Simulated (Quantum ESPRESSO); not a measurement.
# Which axis? Three views of OsO₂

OsO₂, tetragonal, space group P4₂/mnm (No. 136), a = 4.441 Å and c = 3.179 Å. This is the relaxed structure, by PBEsol with D3(BJ) dispersion in Quantum ESPRESSO.

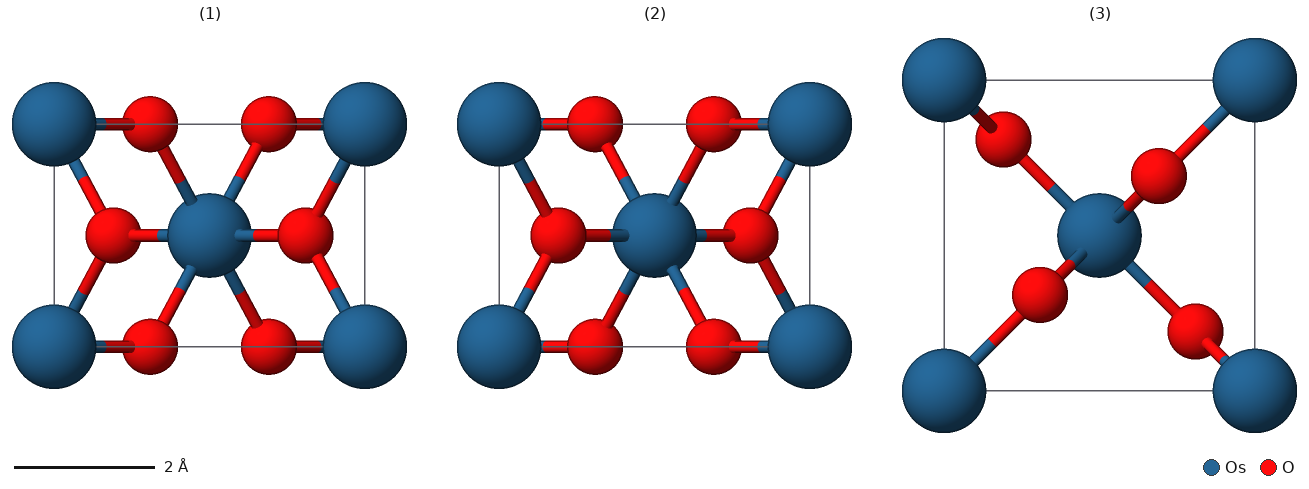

**Which panel looks down c?** Panel (3). Down c the outline of a tetragonal cell is a square, 4.44 Å on a side. The other two show rectangles of 4.44 by 3.18 Å.

Atoms that lie behind one another merge in such a view: the 15 balls drawn show at 11 places down a, 11 places down b and 9 places down c.

Measured cost: 2.7 min on 4 MPI ranks of Arm Neoverse V1, shared host (Quantum ESPRESSO's pw.x, cell relaxation, PBEsol+D3(BJ), OsO2, 6 atoms, k-mesh 6×6×8, cutoff 612.3 eV).

[This study's Quantum ESPRESSO runs used version 7.5.]
